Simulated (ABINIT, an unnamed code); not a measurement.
## A GW chain in ABINIT: CsHgF3 (Pm-3m)

Aim: the G0W0 gap of CsHgF3 (Pm-3m) on LDA, step by step.

Method: LDA and many-body steps on it, plane waves, in ABINIT 10.8.3.

## Step 1: The structure

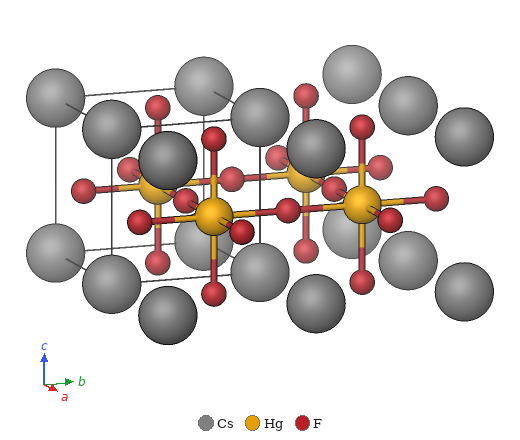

The starting structure, seen slightly off an axis (caesium grey, mercury orange, fluorine red). 2×2×1 cells are drawn. Some periodic images of atoms are drawn too.

The cell and positions come from the Crystallography Open Database and are kept as given unless a step says otherwise. Spin-orbit coupling is left out unless a step names it.

## Step 2: Ground state

This step: ABINIT 10.8.3; DFT, LDA, plane waves, norm-conserving pseudopotentials.

The ground-state density comes first.

Contents of run.abi:

```
acell 3*1.0 Angstrom
rprim 
  4.570000000000 0.000000000000 0.000000000000
  0.000000000000 4.570000000000 0.000000000000
  0.000000000000 0.000000000000 4.570000000000
ntypat 3
znucl 55 80 9
natom 5
typat 1 2 3 3 3
xred 
  0.000000000000 0.000000000000 0.000000000000
  0.500000000000 0.500000000000 0.500000000000
  0.000000000000 0.500000000000 0.500000000000
  0.500000000000 0.000000000000 0.500000000000
  0.500000000000 0.500000000000 0.000000000000
pp_dirpath "pseudos"
pseudos "Cs.upf, Hg.upf, F.upf"
ecut 36
ngkpt 4 4 4
nshiftk 1
shiftk 0 0 0
kptopt 1
chksymbreak 0
nband 31
occopt 1
tolvrs 1e-10
nstep 60
prtwf 0
optforces 0
optstress 0
indata_prefix "in"
outdata_prefix "out"
tmpdata_prefix "tmp"
```

Started as:

```console
OMP_NUM_THREADS=1 mpirun -n 4 abinit run.abi > log
```

Numbers of over 12 decimals in the logs are rounded to 6 here.

Output:

```text
.Version 10.8.3 of ABINIT. v10.8.2 released Aug 2026.

 Symmetries : space group Pm -3 m (#221); Bravais cP (primitive cubic)
================================================================================
 Values of the parameters that define the memory need of the present run
     intxc =       0    ionmov =       0      iscf =       7    lmnmax =       8
     lnmax =       8     mgfft =      48  mpssoang =       4    mqgrid =    3001
     natom =       5  nloc_mem =       1    nspden =       1   nspinor =       1
    nsppol =       1      nsym =      48    n1xccc =    2501    ntypat =       3
    occopt =       1   xclevel =       1
-    mband =          31        mffmem =           1         mkmem =           3
       mpw =        6672          nfft =      110592          nkpt =          10
================================================================================
  Rough estimation (10% accuracy) of disk space for files :
================================================================================

--------------------------------------------------------------------------------
------------- Echo of variables that govern the present computation ------------
--------------------------------------------------------------------------------
 -outvars: echo values of preprocessed input variables --------
            acell      1.8897261259E+00  1.8897261259E+00  1.8897261259E+00 Bohr

      chksymbreak           0
             ecut      3.60000000E+01 Hartree
-          fftalg         312

              ixc       -1012
              kpt      0.00000000E+00  0.00000000E+00  0.00000000E+00
                       2.50000000E-01  0.00000000E+00  0.00000000E+00
                       5.00000000E-01  0.00000000E+00  0.00000000E+00
                       2.50000000E-01  2.50000000E-01  0.00000000E+00
                       5.00000000E-01  2.50000000E-01  0.00000000E+00
                       5.00000000E-01  5.00000000E-01  0.00000000E+00
                       2.50000000E-01  2.50000000E-01  2.50000000E-01
                       5.00000000E-01  2.50000000E-01  2.50000000E-01
                       5.00000000E-01  5.00000000E-01  2.50000000E-01
                       5.00000000E-01  5.00000000E-01  5.00000000E-01
         kptrlatt        4    0    0      0    4    0      0    0    4
          kptrlen      3.45441936E+01
P           mkmem           3
            natom           5
            nband          31
            ngfft          48      48      48
             nkpt          10
            nstep          60
             nsym          48
           ntypat           3
              occ      2.000000  2.000000  2.000000  2.000000  2.000000  2.000000
                       2.000000  2.000000  2.000000  2.000000  2.000000  2.000000
                       2.000000  2.000000  2.000000  2.000000  2.000000  2.000000
                       2.000000  2.000000  2.000000  2.000000  2.000000  2.000000
                       2.000000  0.000000  0.000000  0.000000  0.000000  0.000000
                       0.000000
        optforces           0
        optstress           0
            prtwf           0
            rprim      4.5700000000E+00  0.0000000000E+00  0.0000000000E+00
                       0.0000000000E+00  4.5700000000E+00  0.0000000000E+00
[...]
spgroup         221

           tolvrs      1.00000000E-10

             xred      0.0000000000E+00  0.0000000000E+00  0.0000000000E+00
[...]
znucl       55.00000   80.00000    9.00000

================================================================================

 chkinp: Checking input parameters for consistency.

================================================================================
== DATASET  1 ==================================================================
-   mpi_nproc: 4, omp_nthreads: 1 (-1 if OMP is not activated)

--- !DatasetInfo
iteration_state: {dtset: 1, }
dimensions: {natom: 5, nkpt: 10, mband: 31, nsppol: 1, nspinor: 1, nspden: 1, mpw: 6672, }
cutoff_energies: {ecut:  36.0, pawecutdg:  -1.0, }
electrons: {nelect:   5.00000000E+01, charge:   0.00000000E+00, occopt:   1.00000000E+00, tsmear:   1.00000000E-02, }

 Real(R)+Recip(G) space primitive vectors, cartesian coordinates (Bohr,Bohr^-1):
 R(1)=  8.6360484  0.0000000  0.0000000  G(1)=  0.1157937  0.0000000  0.0000000
 R(2)=  0.0000000  8.6360484  0.0000000  G(2)=  0.0000000  0.1157937  0.0000000
 R(3)=  0.0000000  0.0000000  8.6360484  G(3)=  0.0000000  0.0000000  0.1157937
 Unit cell volume ucvol=  6.4408799E+02 bohr^3
 Angles (23,13,12)=  9.00000000E+01  9.00000000E+01  9.00000000E+01 degrees

 getcut: wavevector=  0.0000  0.0000  0.0000  ngfft=  48  48  48
         ecut(hartree)=     36.000   => boxcut(ratio)=   2.05783

--- Pseudopotential description ------------------------------------------------
- Cs Generated using ONCVPSP code by D. R. Hamann
- 55.00000   9.00000  201201                  znucl, zion, pspdat
12 -1012 3 -1 2328                            pspcod,pspxc,lmax,lloc,mmax
     nproj     2     2     2     2
  pspatm : epsatm=   21.68725381
         --- l  ekb(1:nproj) -->
[...]
pspatm: atomic psp has been read  and splines computed

- Hg Generated using ONCVPSP code by D. R. Hamann
- 80.00000  20.00000  180309                  znucl, zion, pspdat
12 -1012 3 -1 1232                            pspcod,pspxc,lmax,lloc,mmax
     nproj     2     2     2     1
  pspatm : epsatm=   30.57019117
         --- l  ekb(1:nproj) -->
[...]
3    0.991314
 pspatm: atomic psp has been read  and splines computed

- F Generated using ONCVPSP code by D. R. Hamann
-  9.00000   7.00000  201202                  znucl, zion, pspdat
12 -1012 2 -1 824                             pspcod,pspxc,lmax,lloc,mmax
     nproj     2     2     1     0
  pspatm : epsatm=    4.94580260
         --- l  ekb(1:nproj) -->
[...]
2   -2.364936
 pspatm: atomic psp has been read  and splines computed

   3.35474264E+03                                ecore*ucvol(ha*bohr**3)
--------------------------------------------------------------------------------

_setup2: Arith. and geom. avg. npw (full set) are    6642.078    6642.036

================================================================================

--- !BeginCycle
iteration_state: {dtset: 1, }
solver: {iscf: 7, nstep: 60, nline: 4, wfoptalg: 0, }
tolerances: {tolvrs: 1.00E-10, }

     iter   Etot(hartree)      deltaE(h)  residm     vres2
 ETOT  1  -263.39951945416    -2.634E+02 1.992E-01 6.467E+02
 ETOT  2  -263.80690643829    -4.074E-01 1.363E-02 4.675E+02
 ETOT  3  -263.98293550055    -1.760E-01 1.747E-02 4.340E+01
 ETOT  4  -263.99682600935    -1.389E-02 7.806E-04 2.796E+00
 ETOT  5  -263.99729556339    -4.696E-04 2.712E-04 4.507E-01
 ETOT  6  -263.99737911463    -8.355E-05 3.285E-04 1.780E-02
 ETOT  7  -263.99738065954    -1.545E-06 6.113E-05 2.974E-03
 ETOT  8  -263.99738097686    -3.173E-07 2.866E-04 6.999E-05
 ETOT  9  -263.99738099396    -1.711E-08 4.918E-05 4.653E-07
 ETOT 10  -263.99738099405    -8.691E-11 2.126E-04 1.221E-08
 ETOT 11  -263.99738099407    -1.950E-11 3.364E-05 9.513E-10
 ETOT 12  -263.99738099409    -1.830E-11 1.343E-04 6.090E-12

 At SCF step   12       vres2   =  6.09E-12 < tolvrs=  1.00E-10 =>converged.

--- !ResultsGS
iteration_state: {dtset: 1, }
comment   : Summary of ground state results
lattice_vectors:
- [  8.6360484,   0.0000000,   0.0000000, ]
- [  0.0000000,   8.6360484,   0.0000000, ]
- [  0.0000000,   0.0000000,   8.6360484, ]
lattice_lengths: [   8.63605,    8.63605,    8.63605, ]
lattice_angles: [ 90.000,  90.000,  90.000, ] # degrees, (23, 13, 12)
lattice_volume:   6.4408799E+02
convergence: {deltae: -1.830E-11, res2:  6.090E-12, residm:  1.343E-04, diffor:  0.000E+00, }
etotal    :  -2.63997381E+02
entropy   :   0.00000000E+00
fermie    :   9.12950212E-02
cartesian_stress_tensor: null
pressure_GPa: null
xred      :
- [  0.0000E+00,   0.0000E+00,   0.0000E+00, Cs]
- [  5.0000E-01,   5.0000E-01,   5.0000E-01, Hg]
- [  0.0000E+00,   5.0000E-01,   5.0000E-01,  F]
- [  5.0000E-01,   0.0000E+00,   5.0000E-01,  F]
- [  5.0000E-01,   5.0000E-01,   0.0000E+00,  F]
cartesian_forces: null
force_length_stats: {min: null, max: null, mean: null, }

 Integrated electronic density in atomic spheres:
 ------------------------------------------------
 Atom  Sphere_radius  Integrated_density
[...]
================================================================================

 ----iterations are completed or convergence reached----

 Mean square residual over all n,k,spin=   43.628E-08; max=  13.426E-05
 reduced coordinates (array xred) for    5 atoms
       0.000000000000      0.000000000000      0.000000000000
       0.500000000000      0.500000000000      0.500000000000
       0.000000000000      0.500000000000      0.500000000000
       0.500000000000      0.000000000000      0.500000000000
       0.500000000000      0.500000000000      0.000000000000
 rms dE/dt=  0.0000E+00; max dE/dt=  0.0000E+00; dE/dt below (all hartree)
    1       0.000000000000      0.000000000000      0.000000000000
    2       0.000000000000      0.000000000000      0.000000000000
    3       0.000000000000      0.000000000000      0.000000000000
    4       0.000000000000      0.000000000000      0.000000000000
    5       0.000000000000      0.000000000000      0.000000000000

 cartesian coordinates (angstrom) at end:
    1      0.000000     0.000000     0.000000
    2      2.285000     2.285000     2.285000
    3      0.000000     2.285000     2.285000
    4      2.285000     0.000000     2.285000
    5      2.285000     2.285000     0.000000
 length scales=  1.889726125908  1.889726125908  1.889726125908 bohr
              =  1.000000000000  1.000000000000  1.000000000000 angstroms
 prteigrs : about to open file out_EIG
 Fermi (or HOMO) energy (hartree) =   0.09130   Average Vxc (hartree)=  -0.37356
 Eigenvalues (hartree) for nkpt=  10  k points:
 kpt#   1, nband= 31, wtk=  0.01563, kpt=  0.0000  0.0000  0.0000 (reduced coord)
  -4.05065   -2.14811   -2.14811   -2.14811   -0.68346   -0.67148   -0.67148   -0.60483
  -0.12760   -0.12760   -0.12760   -0.06978   -0.06978   -0.06978   -0.05117   -0.05117
  -0.04645   -0.04645   -0.04645    0.00272    0.00272    0.00272    0.01275    0.01275
   0.01275    0.10765    0.32825    0.32825    0.37197    0.43268    0.43268
 prteigrs : prtvol=0 or 1, do not print more k-points.

--- !EnergyTerms
iteration_state     : {dtset: 1, }
comment             : Components of total free energy in Hartree
kinetic             :  1.01292080820514E+02
hartree             :  8.69348142590422E+01
xc                  : -5.05098878672826E+01
Ewald energy        : -1.47206063193552E+02
psp_core            :  5.20851604563557E+00
local_psp           : -2.60827057885781E+02
non_local_psp       :  1.11021682733641E+00
total_energy        : -2.63997380994087E+02
total_energy_eV     : -7.18373470215752E+03
band_energy         : -2.78750519096596E+01

== END DATASET(S) ==============================================================
================================================================================

 -outvars: echo values of variables after computation  --------
           etotal     -2.6399738099E+02
            nband          31
             nkpt          10
          spgroup         221
 [... the other variables as echoed above ...]

 Calculation completed.
```

The job ended after 35 s (4 MPI ranks of Arm Neoverse V1, shared host; peak memory 0.36 GiB; 2.3 min of CPU time).

This step gave:

```
total energy               : -7183.7347 eV
gap                        : 0.4449 eV
k of the valence top       : 0.5, 0.5, 0.25
k of the conduction bottom : 0, 0, 0
least direct gap           : 2.582 eV
```

The gap is indirect, with the least direct gap 2.14 eV higher.

[end of part 1 of 3]

[Paths, hosts, dates, memory and timing lines, banners, echoed tables and standing remarks are left out of the program output.]

[Logs are printed without paths, hosts, clocks, repeated set-up lines and the standing remarks that a program may print on its own settings, such as how far it seeks lower states.]

[Runs of the session that timed out or met a known fault of the program may be left out.]

[Hosts, paths, dates, database ids (printed as entryN), source tags and the programs' standing remarks are cut or masked in the printed files.]

[G0W0 gaps are taken among the corrected bands and points alone; a level outside them can change the order at an edge.]

[Where the unnamed code stands beside ABINIT at settings called matched, ABINIT's density can come from a denser mesh and the files from another edition; pairs whose starting gaps differed by over 0.03 eV were left out, so agreement reads better than it is.]
